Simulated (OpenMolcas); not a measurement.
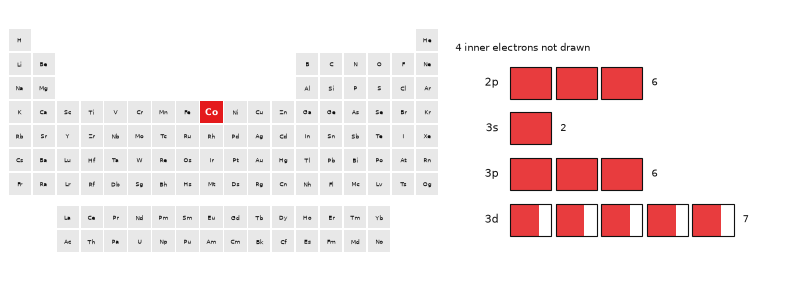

*Left, the place of cobalt in the periodic table; right, the outer shells of the leading configuration of the lowest level: a box for each of the 2l + 1 orbitals, shaded by the share of the shell that is filled, with the electron count at the right.*

# Multiconfigurational calculation for Co²⁺ (part 1 of 2)

System: Co²⁺, among 3 point charges of −1.5 e at 1.56 Å, trigonal planar (D3h), whose field is part of the energies.
Method: state-averaged CASSCF, active space 7 electrons in the shell 3d, basis ANO-RCC-VTZP, DKH2 scalar Hamiltonian, spin-orbit coupling by RASSI with atomic mean-field integrals (OpenMolcas).

## The program's output (extracts)
```
--- SEWARD ---
Basis set label: CO.ANO-RCC...6S5P3D2F1G.

      Electronic valence basis set:
      ------------------
      Associated Effective Charge  27.000000 au
      Associated Actual Charge     27.000000 au
      Nuclear Model: Point charge

      Shell  nPrim  nBasis  Cartesian Spherical Contaminant
         s      21       6        X
         p      15       5        X
         d      10       3                 X
         f       6       2                 X
         g       4       1                 X
                  Relativistic Douglas-Kroll-Hess integrals:
                    - DKH order of Hamiltonian: 2
                    - DKH order of Properties : 0
                  Atomic mean-field integrals
--- RASSCF ---
Wave function specifications:
      -----------------------------

      Number of closed shell electrons          18
      Number of electrons in active shells       7
      Max number of holes in RAS1 space          0
      Max nr of electrons in RAS3 space          0
      Number of inactive orbitals                9
      Number of active orbitals                  5
      Number of secondary orbitals              45
      Spin quantum number                      1.5
      State symmetry                             1
Orbital specifications:
      -----------------------

      Symmetry species                           1
                                                 a
      Frozen orbitals                            0
      Inactive orbitals                          9
      Active orbitals                            5
      RAS1 orbitals                              0
      RAS2 orbitals                              5
      RAS3 orbitals                              0
      Secondary orbitals                        45
      Deleted orbitals                           0
      Number of basis functions                 59
      Number of CSFs                            10
      Number of root(s) required                10
      Iter CI   SX   CI       RASSCF       Energy    max ROT     max BLB   max BLB  Level Ln srch  Step   QN
          iter iter root      energy       change     param      element    value   shift minimum  type update
 Nr of preliminary CI iterations:   1
      Total energies have been shifted. Add                -1000.00 au
        1   1   13    0  -394.00329960    0.00E+00  -7.98E-02   14  31 1  2.52E-01*  0.31   0.00    SX    NO
        2   1   13    0  -394.06531465   -6.20E-02* -5.32E-02    9  23 1  1.82E-01*  0.51   0.00    SX    NO
        3   1   13    0  -394.08473433   -1.94E-02*  2.58E-02    7  21 1 -1.02E-01*  0.36   0.00    SX    NO
        4   1   13    0  -394.09100595   -6.27E-03* -2.69E-02    9  23 1  6.56E-02*  0.45   0.00    SX    NO
        5   1   12    0  -394.09377773   -2.77E-03*  6.74E-03    8  22 1 -4.70E-02*  0.38   0.65    QN   YES
        6   1   11    0  -394.09548689   -1.71E-03*  1.19E-02   12  15 1 -1.00E-02*  0.40   1.18    QN   YES
        7   1   11    0  -394.09574185   -2.55E-04*  9.48E-03   12  15 1 -5.72E-03*  0.41   1.81    LS   YES
        8   1   11    0  -394.09580538   -6.35E-05* -3.92E-03    7  21 1  5.91E-03*  0.41   1.02    QN   YES
        9   1   11    0  -394.09584143   -3.60E-05* -1.82E-03   12  29 1 -1.54E-03*  0.40   1.40    QN   YES
       10   1   10    0  -394.09584718   -5.75E-06* -1.01E-03   14  18 1 -3.78E-04*  0.40   1.23    QN   YES
       11   1    9    0  -394.09584820   -1.02E-06* -6.01E-04    9  23 1 -3.05E-04*  0.40   1.60    LS   YES
       12   1    8    0  -394.09584837   -1.66E-07*  2.64E-04    7  21 1 -3.41E-04*  0.40   1.00    QN   YES
       13   1    8    0  -394.09584855   -1.84E-07*  1.80E-04   12  29 1  1.14E-04*  0.40   1.68    LS   YES
       14   1    9    0  -394.09584859   -3.61E-08* -1.43E-04    9  23 1  9.94E-05   0.40   1.00    QN   YES
       15   1    7    0  -394.09584862   -2.67E-08*  1.53E-04    9  23 1  4.94E-05   0.40   2.05    QN   YES
       16   1    5    0  -394.09584863   -1.00E-08*  5.06E-06   13  30 1  7.59E-06   0.40   1.02    QN   YES
       17   1    4    0  -394.09584863   -1.23E-10   2.43E-06   13  30 1  3.56E-06   0.40   1.67    QN   YES
      Convergence after 17 iterations
       18   1    4    0  -394.09584863   -2.68E-11   2.43E-06   13  35 1  1.74E-07   0.40   1.67    QN   YES
      Natural orbitals and occupation numbers for root  1
      sym 1:   1.102965   1.102965   1.897035   1.897035   1.000000
      Natural orbitals and occupation numbers for root  2
      sym 1:   1.102965   1.897035   1.000000   1.102965   1.897035
      Natural orbitals and occupation numbers for root  3
      sym 1:   1.040289   1.959711   1.000000   1.959711   1.040289
::    RASSCF root number  1 Total energy:  -1394.14665096
::    RASSCF root number  2 Total energy:  -1394.14665096
::    RASSCF root number  3 Total energy:  -1394.14536841
::    RASSCF root number  4 Total energy:  -1394.12146044
::    RASSCF root number  5 Total energy:  -1394.12146043
::    RASSCF root number  6 Total energy:  -1394.10267345
::    RASSCF root number  7 Total energy:  -1394.10254083
::    RASSCF root number  8 Total energy:  -1394.04877933
::    RASSCF root number  9 Total energy:  -1394.04877932
::    RASSCF root number 10 Total energy:  -1393.97412213
--- RASSCF ---
Wave function specifications:
      -----------------------------

      Number of closed shell electrons          18
      Number of electrons in active shells       7
      Max number of holes in RAS1 space          0
      Max nr of electrons in RAS3 space          0
      Number of inactive orbitals                9
      Number of active orbitals                  5
      Number of secondary orbitals              45
      Spin quantum number                      0.5
      State symmetry                             1
Orbital specifications:
      -----------------------

      Symmetry species                           1
                                                 a
      Frozen orbitals                            0
      Inactive orbitals                          9
      Active orbitals                            5
      RAS1 orbitals                              0
      RAS2 orbitals                              5
      RAS3 orbitals                              0
      Secondary orbitals                        45
      Deleted orbitals                           0
      Number of basis functions                 59
      Number of CSFs                            40
      Number of root(s) required                40
      Iter CI   SX   CI       RASSCF       Energy    max ROT     max BLB   max BLB  Level Ln srch  Step   QN
          iter iter root      energy       change     param      element    value   shift minimum  type update
 Nr of preliminary CI iterations:   1
      Total energies have been shifted. Add                -1000.00 au
        1   1   11    0  -393.97654787    0.00E+00   6.31E-03   10  27 1 -1.74E-02*  0.40   0.00    SX    NO
        2   1   11    0  -393.97685637   -3.09E-04* -2.12E-03    7  23 1 -1.58E-02*  0.38   0.00    SX    NO
        3   1   11    0  -393.97692758   -7.12E-05* -2.25E-03    7  23 1  7.38E-03*  0.39   0.00    SX    NO
        4   1   11    0  -393.97695787   -3.03E-05* -1.35E-03    7  23 1 -6.48E-03*  0.38   0.00    SX    NO
        5   1   11    0  -393.97697243   -1.46E-05* -5.56E-04    7  23 1  4.31E-03*  0.39   0.59    LS   YES
        6   1   10    0  -393.97698658   -1.42E-05*  4.26E-04   12  15 1 -3.27E-04*  0.38   1.00    QN   YES
        7   1    9    0  -393.97698745   -8.76E-07*  6.38E-04   12  15 1 -2.07E-04*  0.38   2.50    LS   YES
        8   1    9    0  -393.97698803   -5.79E-07*  3.25E-04    7  23 1  1.06E-04*  0.38   1.16    QN   YES
        9   1    8    0  -393.97698819   -1.52E-07*  4.07E-04   10  19 1  6.35E-05   0.38   2.25    LS   YES
       10   1    8    0  -393.97698825   -6.80E-08*  7.69E-05   10  19 1  6.97E-05   0.38   1.00    QN   YES
       11   1    7    0  -393.97698829   -3.68E-08* -5.24E-05   10  19 1  2.38E-05   0.38   1.48    QN   YES
       12   1    7    0  -393.97698830   -7.32E-09   2.10E-05    7  23 1 -8.15E-06   0.38   1.17    QN   YES
      Convergence after 12 iterations
       13   1    7    0  -393.97698830   -8.34E-10   2.10E-05   12  29 1  3.75E-06   0.38   1.17    QN   YES
      Natural orbitals and occupation numbers for root  1
      sym 1:   1.008480   1.499997   0.991562   1.999985   1.499977
      Natural orbitals and occupation numbers for root  2
      sym 1:   0.991563   1.499977   1.008479   1.999985   1.499997
      Natural orbitals and occupation numbers for root  3
      sym 1:   1.067702   1.858326   1.142321   1.866686   1.064965
::    RASSCF root number  1 Total energy:  -1394.06273168
::    RASSCF root number  2 Total energy:  -1394.06273168
::    RASSCF root number  3 Total energy:  -1394.06016027
::    RASSCF root number  4 Total energy:  -1394.06016027
::    RASSCF root number  5 Total energy:  -1394.05776058
::    RASSCF root number  6 Total energy:  -1394.05730794
::    RASSCF root number  7 Total energy:  -1394.05510115
::    RASSCF root number  8 Total energy:  -1394.05510114
::    RASSCF root number  9 Total energy:  -1394.04769130
::    RASSCF root number 10 Total energy:  -1394.04769130
::    RASSCF root number 11 Total energy:  -1394.03963648
::    RASSCF root number 12 Total energy:  -1394.03788039
::    RASSCF root number 13 Total energy:  -1394.03788039
::    RASSCF root number 14 Total energy:  -1394.03268064
::    RASSCF root number 15 Total energy:  -1394.02189603
::    RASSCF root number 16 Total energy:  -1394.02189603
::    RASSCF root number 17 Total energy:  -1394.01085895
::    RASSCF root number 18 Total energy:  -1394.01063764
::    RASSCF root number 19 Total energy:  -1394.01063764
::    RASSCF root number 20 Total energy:  -1394.00299745
::    RASSCF root number 21 Total energy:  -1394.00260617
::    RASSCF root number 22 Total energy:  -1393.99411803
::    RASSCF root number 23 Total energy:  -1393.99264365
::    RASSCF root number 24 Total energy:  -1393.99264365
::    RASSCF root number 25 Total energy:  -1393.98549625
::    RASSCF root number 26 Total energy:  -1393.98549624
::    RASSCF root number 27 Total energy:  -1393.98025959
::    RASSCF root number 28 Total energy:  -1393.98025958
::    RASSCF root number 29 Total energy:  -1393.93554339
::    RASSCF root number 30 Total energy:  -1393.93476135
```

(Continued in part 2.) Outcome of the run: converged.

Run time: the OpenMolcas run behind this took 12 s of wall time on one thread of Arm Neoverse V2. Command: `OMP_NUM_THREADS=1 MOLCAS_MEM=1689 MOLCAS_PROJECT=a pymolcas a.inp > a.log`. The host was shared, so the time is rough.
